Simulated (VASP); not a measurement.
# PbAu2: structure and properties in VASP, part 2 of 2

Aim: relax PbAu2 with PBEsol, compute its properties on that cell and hold them against experiment. Left out of this account: 1 further run (relaxation: a spoilt try). The start is a cell from a database of measured crystal structures.

VASP 6.6.1; PBEsol; plane waves and PAW (Pb_d, Au).

So far. Step 12 (Volume scan with PBEsol, volume scale 1.06): The pressure falls from -3.71 to -5.21 GPa. The parabola predicted -5.10 GPa, +0.11 GPa off. The relaxed cell has a = 7.949 Å (conventional setting).

The database entry behind the starting cell is an old determination (1934), so it need not match the best structure at ambient conditions.

## Step 14: Fit for PBEsol

This step: Birch-Murnaghan fit, PBEsol; plane waves and PAW (VASP 6.6.1).

No new run; the numbers come from the runs before.

Numbers from this step:

| Property | Result |
| --- | --- |
| pressure derivative of the bulk modulus | 6.494 |
| r.m.s. error of the fit | 1.30e-5 eV/atom |
| minimum inside the sampled range | yes |
| bulk modulus | 107.9 GPa |
| equilibrium volume of the fit | 20.94 Å³/atom |

Table of energy above the fitted minimum by volume:

```csv
volume (Å³/atom),energy above the fitted minimum (eV/atom)
19.67,0.0301
20.09,0.0128
20.51,0.00308
20.93,2.0e-5
21.35,0.00255
21.77,0.0100
22.18,0.0216
```

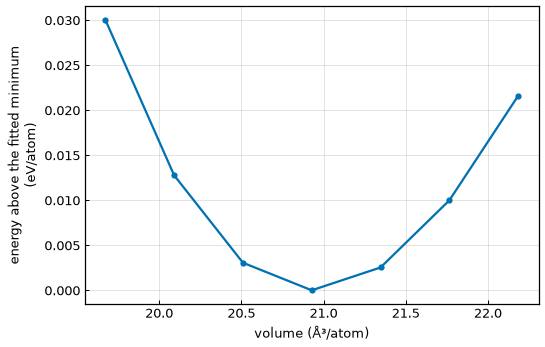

Energy above the fitted minimum, plotted against volume.

The fitted volume lies +0.04 % from the relaxed one.

## Step 15: Zone-centre phonons (PBEsol)

This step: PBEsol; plane waves and PAW (Pb_d, Au) (VASP 6.6.1).

Zone-centre modes test whether the atoms sit at a minimum within this cell. IBRION = 8 takes the force constants from linear response, which needs tightly converged orbitals.

INCAR

```
SYSTEM = PbAu2
PREC = Accurate
ENCUT = 400
EDIFF = 1E-08
NELM = 100
ISMEAR = 1
SIGMA = 0.2
LREAL = .FALSE.
ALGO = Normal
GGA = PS
NBANDS = 44
LASPH = .TRUE.
LORBIT = 11
LWAVE = .FALSE.
LCHARG = .FALSE.
KPAR = 4
IBRION = 8
ISIF = 2
```

POSCAR

```
PbAu2
1.0
    0.0000000000      3.9745126902      3.9745126902
    3.9745126902      0.0000000000      3.9745126902
    3.9745126902      3.9745126902      0.0000000000
Pb Au
2 4
Direct
    0.0000000000      0.0000000000      0.0000000000
    0.2500000000      0.2500000000      0.2500000000
    0.6250000000      0.6250000000      0.6250000000
    0.1250000000      0.6250000000      0.6250000000
    0.6250000000      0.6250000000      0.1250000000
    0.6250000000      0.1250000000      0.6250000000
```

KPOINTS

```
Automatic mesh
0
Gamma
7 7 7
0 0 0
```

PAW data sets: Pb_d and Au (PBE family, release 64).

The run is started by

```sh
$ mpirun -np 4 vasp_std
```

Run time: 7.3 min. Hardware: 4 MPI ranks of Intel Xeon Platinum 8259CL at 2.50GHz (Skylake/Cascade Lake), shared host; peak memory 3.3 GiB.

Energies printed during the response cycles are not total energies of the cell.

Numbers from this step:

```
irreducible k-points      : 20
pressure of the cell      : 0.1081 GPa
largest force of the cell : 0 eV/Å
Fermi energy              : 8.393 eV
metallic                  : yes
```

Modes at Γ, with each element's share of the kinetic energy (negative means imaginary):

```csv
mode,frequency (cm⁻¹),symmetry,Pb %,Au %
1,-22.7,T2u,0,100
2,-22.7,T2u,0,100
3,-22.7,T2u,0,100
4,0.0,acoustic,34,66
5,0.0,acoustic,34,66
6,0.0,acoustic,34,66
7,51.8,T1u,63,37
8,51.8,T1u,63,37
9,51.8,T1u,63,37
10,69.1,T2g,100,0
11,69.1,T2g,100,0
12,69.1,T2g,100,0
13,90.2,Eu,0,100
14,90.2,Eu,0,100
15,121.0,T1u,3,97
16,121.0,T1u,3,97
17,121.0,T1u,3,97
18,185.6,A2u,0,100
```

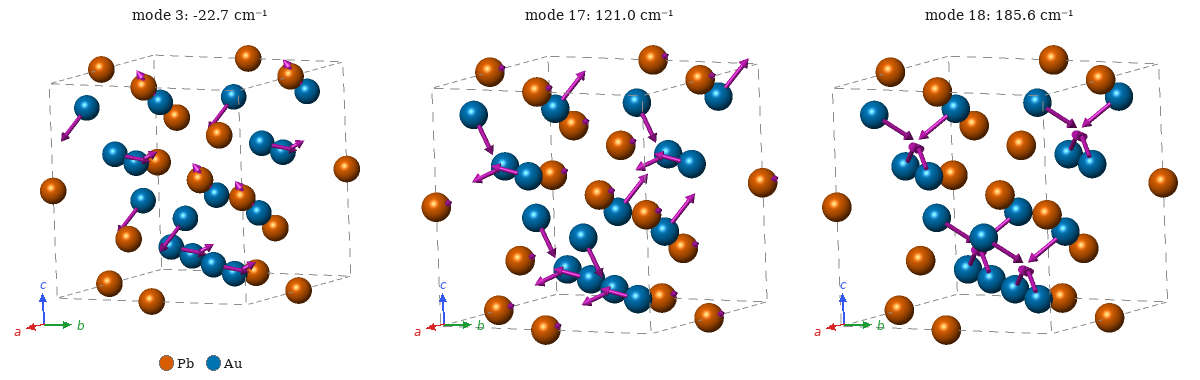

Displacement patterns of modes 3, 17 and 18 at Γ; arrows are exaggerated. Some periodic images of atoms are drawn too.

The three acoustic modes come out at zero, but 3 optical modes are imaginary, so the cell is a saddle point and not a minimum. By the characters of their eigenvectors the optical modes sort into (cm⁻¹) Raman active: T2g 69; infrared active: T1u 52, T1u 121; silent: T2u 23i, Eu 90, A2u 186. With a centre of inversion no mode is active in both.

## Step 16: Outcome

| Item | Value |
| --- | --- |
| relaxed volume | 20.93 Å³/atom |
| relaxed conventional cell a, b, c | 7.949, 7.949, 7.949 Å |
| space group after relaxing, within 0.02 Å | Fd-3m (No. 227) |
| band gap | none, a metal |
| DOS at the Fermi level | 0.216 states/eV/cell |
| bulk modulus from the fit | 108 GPa |
| volume from the fit | 20.9 Å³/atom |
| highest zone-centre mode | 186 cm⁻¹ |
| imaginary zone-centre modes | 3, down to 23i cm⁻¹ |

In words: With PBEsol, PbAu2 relaxes to 20.93 Å³/atom in space group Fd-3m (held by the symmetry of the run), comes out as a metal and has a bulk modulus of 108 GPa. Against the listed cell the volume lies +0.8 %. Band structure (PBEsol): Of the bands kept, 2 cross the Fermi level on this path. Zone-centre phonons (PBEsol): The highest mode in this list at Γ, 185.6 cm⁻¹, is mostly motion of Au (100 % of the kinetic energy). 3 modes are imaginary, down to 22.7i cm⁻¹: the energy falls along them. Spin-orbit coupling is left out, and with elements this heavy it would split and shift bands near the edges, and it can change the kind of a small gap. The k-sampling is coarse for a metal, so the Fermi level, pressures and the shape of the cell carry errors. Imaginary modes at Γ mean that the cell would distort to a lower symmetry. No search among competing phases was made, and a listed structure need not be the one stable at ambient conditions. All values are for a static lattice at zero temperature.

Computed beside measured:

```
              quantity  measured          PBEsol
lattice constant a (Å)    7.9141  7.949 (+0.4 %)
```

Measured values from arxiv:2205.07094 (2022).

Verdict: The lattice constant a is off by +0.4 %: good agreement. The grades are ours: good and fair within 0.7 and 1.5 % for the lattice constant a. Zero-point motion and thermal expansion (measured at up to 300 K) are not in the computed lattice constants. As a rule both would widen the computed cell, so the excess over experiment is if anything larger than shown.

[Lines on the potential files, build, host, timing and source positions are cut from VASP's logs without a mark.]

[Logs are printed without paths, hosts, clocks, repeated set-up lines and the standing remarks that a program may print on its own settings, such as how far it seeks lower states.]

[Hosts, paths, dates, database ids (printed as entryN), source tags and the programs' standing remarks are cut or masked in the printed files.]

[A measured line is paired with the nearest computed mode of its activity, which favours agreement.]

[In band tables of VASP the shares of atoms and orbitals are scaled to a sum of 1 inside the atoms' spheres.]
